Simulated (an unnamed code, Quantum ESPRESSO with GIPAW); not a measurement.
## 19F and 43Ca NMR of KCaF3, calculated

The task is to compute NMR shifts of KCaF3 site by site and to simulate its spectra.

Method: DFT, PBEsol, plane-wave PAW (pslibrary 1.0.0 recipes), scalar-relativistic, GIPAW; a patched development version of the program, in Quantum ESPRESSO with GIPAW 8.0dev (patched build).

## 1. Set-up

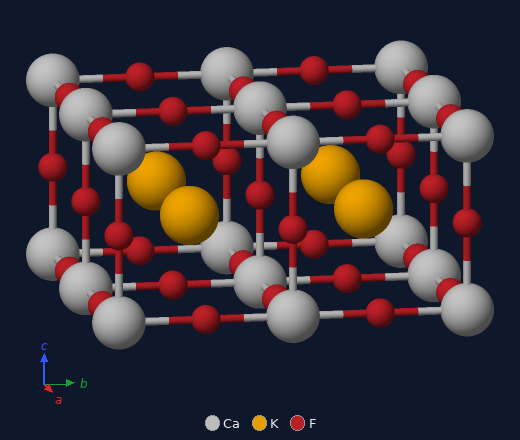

The cell as given, slightly off an axis (calcium light grey, potassium orange, fluorine red). 2×2×1 cells are drawn. Some periodic images of atoms are drawn too.

The cell is a computed entry of the Materials Project; it need not be the form that is stable at ambient conditions.

## 2. Self-consistent run

The shielding is a linear response of the occupied states, which this run provides. It is converged far beyond what an energy needs, since the response uses the wavefunctions themselves. No empty states are asked for: the response is solved without them. The mesh has a spacing of 0.36 Å⁻¹ at most. The PAW files were made with ld1.x from the pslibrary 1.0.0 recipes, with GIPAW reconstruction switched on (the recipe of F slightly mended, as the packaged one fails to give a sound file).

File run_scf.py:

```python
from ase import Atoms
from ase.calculators.espresso import Espresso, EspressoProfile

atoms = Atoms(
    ['Ca', 'K', 'F', 'F', 'F'],
    cell=[
        [4.48172600, 0.00000000, 0.00000000],
        [0.00000000, 4.48172600, 0.00000000],
        [0.00000000, 0.00000000, 4.48172600],
    ],
    scaled_positions=[
        [0.00000000, 0.00000000, 0.00000000],
        [0.50000000, 0.50000000, 0.50000000],
        [0.50000000, 0.00000000, 0.00000000],
        [0.00000000, 0.00000000, 0.50000000],
        [0.00000000, 0.50000000, 0.00000000],
    ],
    pbc=True,
)
atoms.calc = Espresso(
    profile=EspressoProfile(command='mpirun -np 4 pw.x -nk 4', pseudo_dir='./'),
    pseudopotentials={
        'Ca': 'Ca.pbesol-spn-kjpaw_psl.1.0.0-gipaw.UPF',
        'K': 'K.pbesol-spn-kjpaw_psl.1.0.0-gipaw.UPF',
        'F': 'F.pbesol-n-kjpaw_psl.1.0.0-gipaw.UPF',
    },
    input_data={
        'control': {'calculation': 'scf', 'prefix': 'x', 'outdir': './tmp/'},
        'system': {'ecutwfc': 55, 'ecutrho': 330, 'nbnd': 20},
        'electrons': {'conv_thr': 1.0e-10, 'mixing_beta': 0.7, 'electron_maxstep': 100},
    },
    kpts=(4, 4, 4),
    koffset=(0, 0, 0),
)
print('energy', atoms.get_potential_energy(), 'eV')
```

ASE writes espresso.pwi from it and starts pw.x, whose log goes to espresso.pwo.

File espresso.pwi:

```
&CONTROL
   calculation      = 'scf'
   outdir           = './tmp/'
   prefix           = 'x'
   pseudo_dir       = './'
/
&SYSTEM
   nbnd             = 20
   ecutwfc          = 55
   ecutrho          = 330
   ntyp             = 3
   nat              = 5
   ibrav            = 0
/
&ELECTRONS
   electron_maxstep = 100
   conv_thr         = 1e-10
   mixing_beta      = 0.7
/
&IONS
/
&CELL
/
&FCP
/
&RISM
/
ATOMIC_SPECIES
Ca 40.078 Ca.pbesol-spn-kjpaw_psl.1.0.0-gipaw.UPF
K 39.0983 K.pbesol-spn-kjpaw_psl.1.0.0-gipaw.UPF
F 18.998403163 F.pbesol-n-kjpaw_psl.1.0.0-gipaw.UPF

K_POINTS automatic
4 4 4  0 0 0

CELL_PARAMETERS angstrom
4.48172600000000 0.00000000000000 0.00000000000000
0.00000000000000 4.48172600000000 0.00000000000000
0.00000000000000 0.00000000000000 4.48172600000000

ATOMIC_POSITIONS angstrom
Ca 0.0000000000 0.0000000000 0.0000000000  
K 2.2408630000 2.2408630000 2.2408630000  
F 2.2408630000 0.0000000000 0.0000000000  
F 0.0000000000 0.0000000000 2.2408630000  
F 0.0000000000 2.2408630000 0.0000000000
```

On the command line:

```console
$ python run_scf.py
```

What it wrote:

```text
Warning: card &CELL ignored
Warning: card &FCP ignored
Warning: card &RISM ignored

     using ibrav=0 with symmetry is DISCOURAGED, use correct ibrav instead

     bravais-lattice index     =            0
     lattice parameter (alat)  =       8.4692  a.u.
     unit-cell volume          =     607.4807 (a.u.)^3
     number of atoms/cell      =            5
     number of atomic types    =            3
     number of electrons       =        40.00
     number of Kohn-Sham states=           20
     kinetic-energy cutoff     =      55.0000  Ry
     charge density cutoff     =     330.0000  Ry
     scf convergence threshold =      1.0E-10
     mixing beta               =       0.7000
     number of iterations used =            8  plain     mixing
     Exchange-correlation= SLA-PW-PSX-PSC
                           (   1   4  10   8   0   0   0)
[...]
Ca               10.00    40.07800     Ca( 1.00)
     K                 9.00    39.09830     K ( 1.00)
     F                 7.00    18.99840     F ( 1.00)

     48 Sym. Ops., with inversion, found
[...]
number of k points=    10
[...]
Dense  grid:    61445 G-vectors     FFT dimensions: (  50,  50,  50)

     Smooth grid:    33371 G-vectors     FFT dimensions: (  40,  40,  40)

     Check: negative core charge=   -0.000003

     Initial potential from superposition of free atoms

     starting charge      39.9768, renormalised to      40.0000
     Starting wfcs are   28 randomized atomic wfcs

     Self-consistent Calculation

     iteration #  1     ecut=    55.00 Ry     beta= 0.70
     Davidson diagonalization with overlap
     ethr =  1.00E-02,  avg # of iterations =  1.4

     total energy              =    -419.76969868 Ry
     estimated scf accuracy    <       0.77393047 Ry

     iteration #  2     ecut=    55.00 Ry     beta= 0.70
     Davidson diagonalization with overlap
     ethr =  1.93E-03,  avg # of iterations =  4.9

     total energy              =    -420.03703363 Ry
     estimated scf accuracy    <       1.18394627 Ry

     iteration #  3     ecut=    55.00 Ry     beta= 0.70
     Davidson diagonalization with overlap
     ethr =  1.93E-03,  avg # of iterations =  3.0

     total energy              =    -420.17316562 Ry
     estimated scf accuracy    <       0.05391845 Ry

[...]
total energy              =    -420.24609272 Ry
[...]
iteration # 13     ecut=    55.00 Ry     beta= 0.70
     Davidson diagonalization with overlap
     ethr =  7.31E-12,  avg # of iterations =  4.9

     total energy              =    -420.24609273 Ry
     estimated scf accuracy    <          1.2E-10 Ry

     iteration # 14     ecut=    55.00 Ry     beta= 0.70
     Davidson diagonalization with overlap
     ethr =  2.93E-13,  avg # of iterations =  5.5

     End of self-consistent calculation
     [one-electron energies left out]

!    total energy              =    -420.24609273 Ry
     total all-electron energy =     -3160.112152 Ry
     estimated scf accuracy    <          6.0E-12 Ry

     The total energy is the sum of the following terms:
     one-electron contribution =    -131.82790260 Ry
     hartree contribution      =      85.63051375 Ry
     xc contribution           =     -51.70124505 Ry
     ewald contribution        =    -177.90604907 Ry
     one-center paw contrib.   =    -144.44140976 Ry

     convergence has been achieved in  14 iterations
[...]
JOB DONE.
```

Wall time 26 s (4 MPI ranks of Intel Xeon Platinum 8259CL at 2.50GHz (Skylake/Cascade Lake), shared host); peak memory 0.67 GiB; 1.7 min of CPU time.

It converged in 14 cycles to an estimated accuracy of 6e-12 Ry, on 10 irreducible k-points.

## 3. Magnetic response

The job finds the current that a weak uniform field induces (applied as a long wave, q_gipaw) and the field that this current makes at each nucleus. On atoms with p or d valence electrons much of the paramagnetic part arises close to the nucleus, where the PAW partial waves rebuild the true states. pawproj makes the reconstruction use the PAW data sets' own projectors.

File nmr.in:

```
&inputgipaw
  job = 'nmr'
  prefix = 'x'
  tmp_dir = './tmp/'
  restart_mode = 'from_scratch'
  verbosity = 'low'
  q_gipaw = 0.01
  spline_ps = .true.
  conv_threshold = 1.0d-11
  use_nmr_macroscopic_shape = .false.
  pawproj(1) = .true.
  pawproj(2) = .true.
  pawproj(3) = .true.
/
```

On the command line:

```console
$ mpirun -np 4 gipaw.x -in nmr.in > nmr.out
```

What it wrote:

```text
[banner, memory and clock lines left out]
[a note of our patched build left out]

     Parallelizing q-star over 1 images

     IMPORTANT: XC functional enforced from input :
     Exchange-correlation= PBESOL
                           (   1   4  10   8   0   0   0)
     Any further DFT definition will be discarded
     Please, verify this is what you really want

     Check: negative core charge=   -0.000003
[...]
projs nearly linearly dependent: l=0  n1,n2= 1, 2  s=  0.99168239
[...]
projs nearly linearly dependent: l=0  n1,n2= 1, 2  s=  0.99583929
[...]
alpha_pv=     70.6318 eV

     spline_ps is .false., expect some extrapolation errors

     q-space interpolation up to    66.00 Rydberg

     GIPAW job: nmr
     NMR macroscopic correction: no
[...]
Computing the magnetic susceptibility     isolve=0    ethr=  0.1000E-10
     Starting from scratch
     k-point #    1 of    10      pool #  1    cpu time:       2.3
[...]
End of magnetic susceptibility calculation

     f-sum rule (1st term):
           -37.1287          0.0000          0.0000
             0.0000        -37.1287          0.0000
             0.0000          0.0000        -37.1287

     f-sum rule (2nd term):
            -1.4622          0.0000          0.0000
             0.0000         -1.4622          0.0000
             0.0000          0.0000         -1.4622

     f-sum rule (should be   -38.5797):
           -38.5910          0.0000          0.0000
             0.0000        -38.5910          0.0000
             0.0000          0.0000        -38.5910

[... susceptibilities left out ...]
     Contributions to the NMR chemical shifts: -------------------------------

     Macroscopic shape contribution in ppm:                    0.00
             0.0000          0.0000          0.0000
             0.0000          0.0000          0.0000
             0.0000          0.0000          0.0000

     Core contribution in ppm:

     Atom  1  Ca  pos: (  0.000000  0.000000  0.000000)  core sigma:        1264.01
     Atom  2  K   pos: (  0.500000  0.500000  0.500000)  core sigma:        1192.38
     Atom  3  F   pos: (  0.500000  0.000000  0.000000)  core sigma:         305.83
     Atom  4  F   pos: (  0.000000  0.000000  0.500000)  core sigma:         305.83
     Atom  5  F   pos: (  0.000000  0.500000  0.000000)  core sigma:         305.83

     Bare contribution in ppm:

     Atom  1  Ca  pos: (  0.000000  0.000000  0.000000)  bare sigma:         100.59
[...]
Atom  2  K   pos: (  0.500000  0.500000  0.500000)  bare sigma:         127.65
[...]
Atom  3  F   pos: (  0.500000  0.000000  0.000000)  bare sigma:          80.85
[...]
Atom  4  F   pos: (  0.000000  0.000000  0.500000)  bare sigma:          80.85
[...]
Atom  5  F   pos: (  0.000000  0.500000  0.000000)  bare sigma:          80.85
[...]
Diamagnetic contribution in ppm:

     Atom  1  Ca  pos: (  0.000000  0.000000  0.000000)  dia sigma:          -3.44
[...]
Atom  2  K   pos: (  0.500000  0.500000  0.500000)  dia sigma:          -3.50
[...]
Atom  3  F   pos: (  0.500000  0.000000  0.000000)  dia sigma:          43.05
[...]
Atom  4  F   pos: (  0.000000  0.000000  0.500000)  dia sigma:          43.05
[...]
Atom  5  F   pos: (  0.000000  0.500000  0.000000)  dia sigma:          43.05
[...]
Paramagnetic contribution in ppm:

     Atom  1  Ca  pos: (  0.000000  0.000000  0.000000)  para sigma:        -531.22
[...]
Atom  2  K   pos: (  0.500000  0.500000  0.500000)  para sigma:        -174.86
[...]
Atom  3  F   pos: (  0.500000  0.000000  0.000000)  para sigma:         130.68
[...]
Atom  4  F   pos: (  0.000000  0.000000  0.500000)  para sigma:         130.68
[...]
Atom  5  F   pos: (  0.000000  0.500000  0.000000)  para sigma:         130.68
[...]
Paramagnetic US occ-occ contribution in ppm:

     Atom  1  Ca  pos: (  0.000000  0.000000  0.000000)  para_oo sigma:          -4.54
[...]
Atom  2  K   pos: (  0.500000  0.500000  0.500000)  para_oo sigma:          -0.32
[...]
Atom  3  F   pos: (  0.500000  0.000000  0.000000)  para_oo sigma:           1.21
[...]
Atom  4  F   pos: (  0.000000  0.000000  0.500000)  para_oo sigma:           1.21
[...]
Atom  5  F   pos: (  0.000000  0.500000  0.000000)  para_oo sigma:           1.21
[...]
Paramagnetic US L_R Q_R contribution in ppm:

     Atom  1  Ca  pos: (  0.000000  0.000000  0.000000)  para_lq sigma:         258.37
[...]
Atom  2  K   pos: (  0.500000  0.500000  0.500000)  para_lq sigma:         104.80
[...]
Atom  3  F   pos: (  0.500000  0.000000  0.000000)  para_lq sigma:        -318.58
[...]
Atom  4  F   pos: (  0.000000  0.000000  0.500000)  para_lq sigma:        -318.58
[...]
Atom  5  F   pos: (  0.000000  0.500000  0.000000)  para_lq sigma:        -318.58
[...]
Total NMR chemical shifts in ppm: ---------------------------------------
     (adopting the Simpson convention for anisotropy and asymmetry)-----------

     Atom  1  Ca  pos: (  0.000000  0.000000  0.000000)  Total sigma:        1083.78
          1083.7759          0.0000          0.0000
             0.0000       1083.7759         -0.0000
            -0.0000          0.0000       1083.7759

     Ca      1    anisotropy:     -0.00    eta:    0.0000
[...]
Atom  2  K   pos: (  0.500000  0.500000  0.500000)  Total sigma:        1246.14
          1246.1413          0.0000         -0.0000
             0.0000       1246.1413          0.0000
             0.0000          0.0000       1246.1413

     K       2    anisotropy:      0.00    eta:    0.0000
[...]
Atom  3  F   pos: (  0.500000  0.000000  0.000000)  Total sigma:         243.03
           384.1614         -0.0000         -0.0000
             0.0000        172.4660          0.0000
             0.0000          0.0000        172.4660

     F       3    anisotropy:    211.70    eta:    0.0000
[...]
Atom  4  F   pos: (  0.000000  0.000000  0.500000)  Total sigma:         243.03
[... its tensor is left out ...]
     Atom  5  F   pos: (  0.000000  0.500000  0.000000)  Total sigma:         243.03
[... its tensor is left out ...]
```

It took 87 s on 4 MPI ranks; peak memory 0.4 GiB.

The f-sum rule is met to 0.011 of 38.6 (0.03 %). Converged shieldings require that this miss be small, but a small miss does not prove them.

From the symmetric part of each tensor, with principal values σ11 ≤ σ22 ≤ σ33: σ_iso is their mean, the span is σ33 − σ11 and the skew 3(σ_iso − σ22)/span. (gipaw.x prints an anisotropy in another convention.)

```tsv
site	atom no.	atoms in cell	σ_iso (ppm)	span (ppm)	skew
Ca	1	1	1084	0	-
K	2	1	1246.1	0.0	-
F	3	3	243.0	211.7	1.00
```

The macroscopic shape term is switched off. For a spherical sample the valence susceptibility of this run would add about 7 ppm to every site, a rough estimate, since the susceptibility converges slowly and lacks part of the PAW terms. Differences within the crystal don't depend on it, but shieldings of different compounds can't be compared to better than a few ppm without it.

Ca and K sit on cubic site symmetry, where the tensor must be isotropic. An axis of order three or more runs through F, so two principal values coincide and the skew is ±1. In this run the largest span is that of F (site symmetry 4/mmm), with principal values 172.5, 172.5 and 384.2 ppm.

How the isotropic values are made up (ppm). The core part is that of the free atom's core; bare is the current of the smooth valence states; the last two are what the PAW spheres add to the diamagnetic and the paramagnetic current:

```tsv
site	core	bare	reconstruction, dia	reconstruction, para
Ca	1264.0	100.6	-3.4	-277.4
K	1192.4	127.6	-3.5	-70.4
F	305.8	80.9	43.0	-186.7
```

The quadrupolar nuclei (43Ca and 39K) sit on sites where the field gradient vanishes by symmetry, so they have no quadrupolar coupling.

## 4. From shieldings to shifts

Spectra are read against a reference compound, and shifts rise as shieldings fall. A slope other than one corrects for the functional's tendency to overstate or understate differences of shielding.

To turn shieldings into shifts, lines fitted to measured solids are used. 19F bound to cations with low empty d or f shells (Ca, Sc, Ti, La and kin; for O also their heavier kin), which semilocal functionals deshield too much: δ = (44.2 − σ) / 1.409, zero at CFCl3, fitted to 5 measured values, from CaF2, LaF3 and ScF3, with a scatter of 5.3 ppm r.m.s., on σ without the shape term; 43Ca: δ = (1116 − σ) / 1.218, zero at aqueous Ca2+, fitted to 5 measured values, from CaCl2, CaCrO4, Ca(OH)2, CaSO4·2H2O and CaO, with a scatter of 6.0 ppm r.m.s., with σ taken with the shape term of a sphere (7.3 ppm here). Kinds of site that fitted badly were split off after the misses were seen, so the scatter is that of the points kept.

Covalently bonded atoms count as neighbours within 1.18 times the sum of their radii. Otherwise a cation's neighbours lie within 1.2 times its shortest bond (1.3 for large cations, each anion's radius taken off where they differ), and an anion's are the cations that count it.

```tsv
site	atom no.	atoms in cell	surroundings	bonds (Å)	δ_iso (ppm)
Ca	1	1	CaF6	2.241	20
K	2	1	KF12	3.169	-
F	3	3	bound to Ca2K4	2.24 to 3.17	-141.1
```

(Part 1 of 2 ends here.)

[Banner, clock, file and message-heading lines were taken out of the pw.x and gipaw.x logs.]

[Logs are printed without paths, hosts, clocks, repeated set-up lines and the standing remarks that a program may print on its own settings, such as how far it seeks lower states.]

[Hosts, paths, dates, database ids (printed as entryN), source tags and the programs' standing remarks are cut or masked in the printed files.]

[Where no reference line passes its bar on scatter, no shift is given, so a measured shift of this compound may stand uncompared.]
